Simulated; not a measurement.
# Where V_N puts its levels in the gap of AlN (F-43m)

Aim: at which Fermi levels does V_N in AlN (F-43m) change its charge? The model is a cell of 54 host atoms with 1 N taken out.

Program: an electronic-structure code. Level of theory: place-levels on r2SCAN runs: charge-transition levels and formation energies with image-charge correction and potential alignment at the atomic sites; PAW set soft_1. Results are calculated unless marked as measured.

### Step 1. Set-up

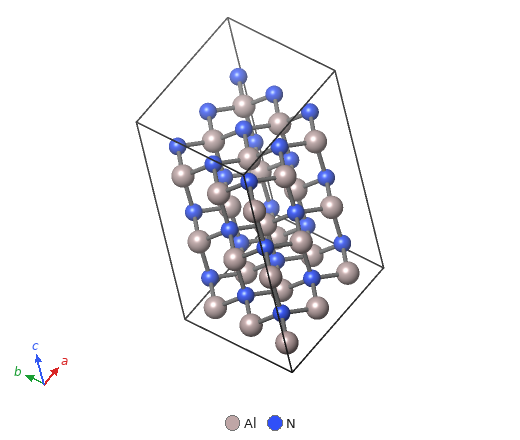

Start, viewed slightly off an axis; aluminium light grey, nitrogen blue.

The cell holds 53 atoms: 27 Al and 26 N. Cell: a = 9.408 Å, b = 9.408 Å, c = 9.408 Å, α = 60.0°, β = 60.0°, γ = 60.0°. It derives from AlN (space group F-43m). Nearest the centre at fractional (0.417, 0.417, 0.417): Al32 at 1.92 Å, Al28 at 1.92 Å, Al27 at 1.92 Å, Al44 at 1.92 Å, N24 at 3.14 Å, N29 at 3.14 Å, N22 at 3.14 Å, N31 at 3.14 Å.

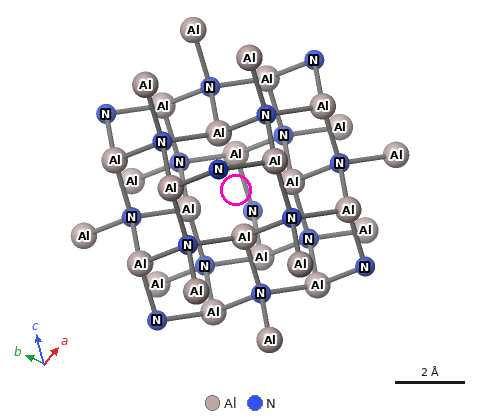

The atoms within 5 Å of the centre. A ring marks the centre wherever it is empty.

Structure file:

```xyz
53
Lattice="0.0000 6.6525 6.6525 6.6525 0.0000 6.6525 6.6525 6.6525 0.0000" Properties=species:S:1:pos:R:3 pbc="T T T"
Al    0.0000    0.0000    0.0000
N     1.1088    1.1088    1.1088
Al    2.2175    2.2175    0.0000
N     3.3263    3.3263    1.1088
Al    4.4350    4.4350    0.0000
N     5.5438    5.5438    1.1088
Al    2.2175    0.0000    2.2175
N     3.3263    1.1088    3.3263
Al    4.4350    2.2175    2.2175
N     5.5438    3.3263    3.3263
Al    6.6525    4.4350    2.2175
N     7.7613    5.5438    3.3263
Al    4.4350    0.0000    4.4350
N     5.5438    1.1088    5.5438
Al    6.6525    2.2175    4.4350
N     7.7613    3.3263    5.5438
Al    8.8700    4.4350    4.4350
N     9.9788    5.5438    5.5438
Al    0.0000    2.2175    2.2175
N     1.1088    3.3263    3.3263
Al    2.2175    4.4350    2.2175
N     3.3263    5.5438    3.3263
Al    4.4350    6.6525    2.2175
N     5.5438    7.7613    3.3263
Al    2.2175    2.2175    4.4350
N     3.3263    3.3263    5.5438
Al    4.4350    4.4350    4.4350
Al    6.6525    6.6525    4.4350
N     7.7613    7.7613    5.5438
Al    4.4350    2.2175    6.6525
N     5.5438    3.3263    7.7613
Al    6.6525    4.4350    6.6525
N     7.7613    5.5438    7.7613
Al    8.8700    6.6525    6.6525
N     9.9788    7.7613    7.7613
Al    0.0000    4.4350    4.4350
N     1.1088    5.5438    5.5438
Al    2.2175    6.6525    4.4350
N     3.3263    7.7613    5.5438
Al    4.4350    8.8700    4.4350
N     5.5438    9.9788    5.5438
Al    2.2175    4.4350    6.6525
N     3.3263    5.5438    7.7613
Al    4.4350    6.6525    6.6525
N     5.5438    7.7613    7.7613
Al    6.6525    8.8700    6.6525
N     7.7613    9.9788    7.7613
Al    4.4350    4.4350    8.8700
N     5.5438    5.5438    9.9788
Al    6.6525    6.6525    8.8700
N     7.7613    7.7613    9.9788
Al    8.8700    8.8700    8.8700
N     9.9788    9.9788    9.9788
```

The host's dielectric constants go in as inputs: 4.64 for the electrons alone, 8.51 with the ions, computed on the host (DFPT, PBEsol, on the r2SCAN cell), and a cell off the functional's own equilibrium shifts the ionic part.

The relaxed host is scaled by +1.5 % along all axes; the dielectric constants are those of the unstrained host.

The cell's shortest repeat is 9.4 Å.

### Step 2. What was run first

A transition level is the Fermi level at which two charge states cost the same, so each charge needs its own total energy, at its own relaxed structure.

Random displacements of about 0.05 Å break the site symmetry at the start, so that the relaxation can reach a distorted minimum if there is one. Forces are taken at one point at (¼, ¼, ¼). The cell holds 1 electron more than the neutral one, with a uniform background that keeps it neutral on the whole.

The sampling was tested on the host first: at the k-points planned (1x1x1 shifted 0.25 0.25 0.25) its energy lies 0.044 eV an atom from the dense-mesh value, so the final energies take a denser sampling.

One state's input; the others differ in charge, spin, start and seed, and in occupations where the table says so.

File qm1.relax/input.yaml:

```yaml
crystal:
  lattice:
    - [0.0, 6.65250271, 6.65250271]
    - [6.65250271, 0.0, 6.65250271]
    - [6.65250271, 6.65250271, 0.0]
  atoms:
    - { symbol: Al, position: [0.0, 0.0, 0.0] }
    - { symbol: "N", position: [0.08333333, 0.08333333, 0.08333333] }
    - { symbol: Al, position: [0.0, 0.0, 0.33333333] }
    - { symbol: "N", position: [0.08333333, 0.08333333, 0.41666667] }
    - { symbol: Al, position: [0.0, 0.0, 0.66666667] }
    - { symbol: "N", position: [0.08333333, 0.08333333, 0.75] }
    - { symbol: Al, position: [0.0, 0.33333333, 0.0] }
    - { symbol: "N", position: [0.08333333, 0.41666667, 0.08333333] }
    - { symbol: Al, position: [0.0, 0.33333333, 0.33333333] }
    - { symbol: "N", position: [0.08333333, 0.41666667, 0.41666667] }
    - { symbol: Al, position: [0.0, 0.33333333, 0.66666667] }
    - { symbol: "N", position: [0.08333333, 0.41666667, 0.75] }
    - { symbol: Al, position: [0.0, 0.66666667, 0.0] }
    - { symbol: "N", position: [0.08333333, 0.75, 0.08333333] }
    - { symbol: Al, position: [0.0, 0.66666667, 0.33333333] }
    - { symbol: "N", position: [0.08333333, 0.75, 0.41666667] }
    - { symbol: Al, position: [0.0, 0.66666667, 0.66666667] }
    - { symbol: "N", position: [0.08333333, 0.75, 0.75] }
    - { symbol: Al, position: [0.33333333, 0.0, 0.0] }
    - { symbol: "N", position: [0.41666667, 0.08333333, 0.08333333] }
    - { symbol: Al, position: [0.33333333, 0.0, 0.33333333] }
    - { symbol: "N", position: [0.41666667, 0.08333333, 0.41666667] }
    - { symbol: Al, position: [0.33333333, 0.0, 0.66666667] }
    - { symbol: "N", position: [0.41666667, 0.08333333, 0.75] }
    - { symbol: Al, position: [0.33333333, 0.33333333, 0.0] }
    - { symbol: "N", position: [0.41666667, 0.41666667, 0.08333333] }
    - { symbol: Al, position: [0.33333333, 0.33333333, 0.33333333] }
    - { symbol: Al, position: [0.33333333, 0.33333333, 0.66666667] }
    - { symbol: "N", position: [0.41666667, 0.41666667, 0.75] }
    - { symbol: Al, position: [0.33333333, 0.66666667, 0.0] }
    - { symbol: "N", position: [0.41666667, 0.75, 0.08333333] }
    - { symbol: Al, position: [0.33333333, 0.66666667, 0.33333333] }
    - { symbol: "N", position: [0.41666667, 0.75, 0.41666667] }
    - { symbol: Al, position: [0.33333333, 0.66666667, 0.66666667] }
    - { symbol: "N", position: [0.41666667, 0.75, 0.75] }
    - { symbol: Al, position: [0.66666667, 0.0, 0.0] }
    - { symbol: "N", position: [0.75, 0.08333333, 0.08333333] }
    - { symbol: Al, position: [0.66666667, 0.0, 0.33333333] }
    - { symbol: "N", position: [0.75, 0.08333333, 0.41666667] }
    - { symbol: Al, position: [0.66666667, 0.0, 0.66666667] }
    - { symbol: "N", position: [0.75, 0.08333333, 0.75] }
    - { symbol: Al, position: [0.66666667, 0.33333333, 0.0] }
    - { symbol: "N", position: [0.75, 0.41666667, 0.08333333] }
    - { symbol: Al, position: [0.66666667, 0.33333333, 0.33333333] }
    - { symbol: "N", position: [0.75, 0.41666667, 0.41666667] }
    - { symbol: Al, position: [0.66666667, 0.33333333, 0.66666667] }
    - { symbol: "N", position: [0.75, 0.41666667, 0.75] }
    - { symbol: Al, position: [0.66666667, 0.66666667, 0.0] }
    - { symbol: "N", position: [0.75, 0.75, 0.08333333] }
    - { symbol: Al, position: [0.66666667, 0.66666667, 0.33333333] }
    - { symbol: "N", position: [0.75, 0.75, 0.41666667] }
    - { symbol: Al, position: [0.66666667, 0.66666667, 0.66666667] }
    - { symbol: "N", position: [0.75, 0.75, 0.75] }
  host:
    repeats: [3, 3, 3]
    atoms:
      - { symbol: Al, position: [0.0, 0.0, 0.0] }
      - { symbol: "N", position: [0.25, 0.25, 0.25] }
total_charge: -1
basis:
  ecutwfc: 500
  xc_grid: 2
hamiltonian:
  xc: r2scan
  pseudopotentials: { kind: paw, paw: { folder: soft_1 } }
kpoints:
  mp_grid: { grid: [1, 1, 1], shift: [0.25, 0.25, 0.25] }
scf:
  occupations: { method: fixed }
  max_iter: 80
output:
  forces: true
  charged_corrections:
    epsilon: 4.64
    static_epsilon: 8.51
    defect_position: [0.416667, 0.416667, 0.416667]
relax:
  f_tol: 0.02
  max_steps: 80
  random_displacement: { amplitude: 0.05, seed: 9169 }
checkpoint:
  write: "../qm1.relax.run"
  compress: false
  write_wavefunctions: true
  write_every: 100000
```

Launch:

```sh
$ dft run input.yaml --threads 4 --pin off --max-ram 7536MiB --backend cpu --events-out ev --progress --plain --runs-dir out
```

The relaxed structure is kept and the sampling changed to a 2×2×2 shifted mesh.

The run of this state that the levels use, under r2SCAN:

File qm1.point/input.yaml:

```yaml
crystal:
  checkpoint: "../qm1.relax.run"
  host: checkpoint
total_charge: -1
basis:
  ecutwfc: 500
  xc_grid: 2
hamiltonian:
  xc: r2scan
  pseudopotentials: { kind: paw, paw: { folder: soft_1 } }
kpoints:
  mp_grid: { grid: [2, 2, 2], shift: [0.5, 0.5, 0.5] }
scf:
  occupations: { method: fermi_dirac, width: 0.01 }
  max_iter: 80
output:
  forces: true
  eigenvalues: true
  charged_corrections:
    epsilon: 4.64
    static_epsilon: 8.51
    defect_position: [0.416667, 0.416667, 0.416667]
  eigenstates: { localisation: true }
  populations: true
  band_densities: [{ bands: [v1, v1] }, { bands: [c1, c1] }]
  write_density: true
  write_potential: true
  volumetric_format: npy
checkpoint:
  read: "../qm1.relax.run"
  write: "../qm1.point.run"
  compress: false
  write_wavefunctions: false
  write_every: 100000
```

Relaxations under r2SCAN at one point at (¼, ¼, ¼); times on 4 threads of Arm Neoverse V1, shared host:

```csv
charge,moment (μB),occupations,outcome,steps,largest displacement against the far atoms (Å),time
−1,0,fixed,converged,10,0.19,75 s
0,1,fixed,converged,6,0.11,2.2 min
+1,0,fixed,converged,6,0.10,49 s
+2,1,fixed,converged,7,0.26,2.2 min
+3,0,fixed,converged,7,0.41,67 s
```

Single points under r2SCAN at a 2×2×2 shifted mesh; times on 4 threads of Arm Neoverse V1, shared host:

```csv
charge,moment (μB),occupations,outcome,time
−1,0,fermi-dirac,converged,45 s
0,1,fermi-dirac,converged,1.9 min
+1,0,fermi-dirac,converged,45 s
+2,1,fermi-dirac,converged,1.9 min
+3,0,fermi-dirac,converged,44 s
```

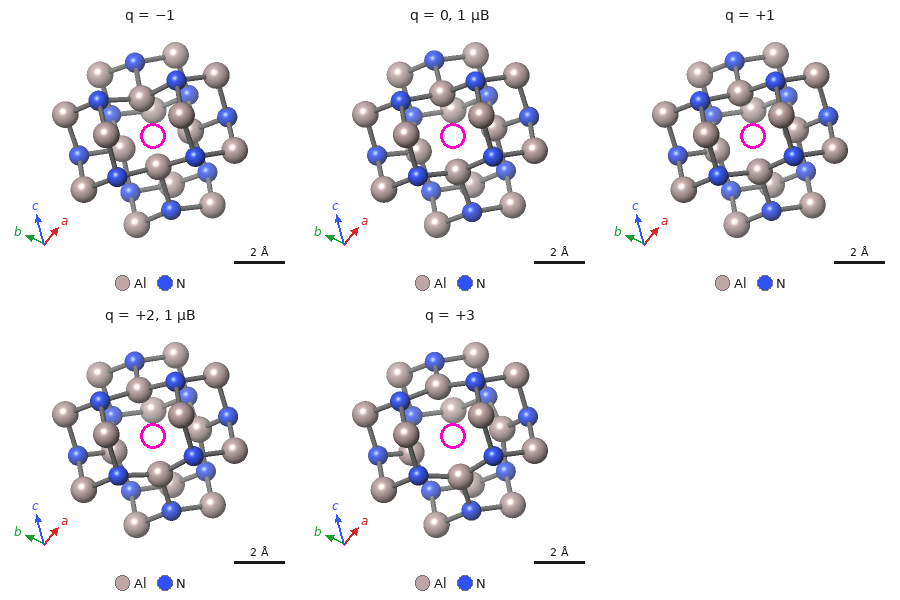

The structures near the centre after relaxation with r2SCAN, by charge. A ring marks the centre wherever it is empty.

Distances (Å) from the ideal centre to the nearest atoms after relaxation with r2SCAN:

```csv
charge,moment (μB),1.,2.,3.,4.,5.,6.
−1,0,Al 1.85,Al 1.89,Al 1.89,Al 1.91,N 3.08,N 3.08
0,1,Al 1.92,Al 1.93,Al 1.93,Al 1.97,N 3.10,N 3.10
+1,0,Al 2.01,Al 2.01,Al 2.01,Al 2.02,N 3.13,N 3.13
+2,1,Al 2.16,Al 2.16,Al 2.17,Al 2.18,N 3.13,N 3.13
+3,0,Al 2.32,Al 2.32,Al 2.32,Al 2.33,N 3.13,N 3.13
```

(Part 1 of 2 ends here.)

[Logs are printed without paths, hosts, clocks, repeated set-up lines and the standing remarks that a program may print on its own settings, such as how far it seeks lower states.]

[Hosts, paths, dates, database ids (printed as entryN), source tags and the programs' standing remarks are cut or masked in the printed files.]

[Where a table of states has a column of steps, it counts the stored structures, which are thinned; the runs took as many ionic steps or more.]

[A defect's name tells the site on which it was built; relaxed atoms can leave that site.]

[For some hosts the program warned that the k-mesh of the response run may be too coarse for force constants and the static dielectric constant; such warnings are not shown here.]
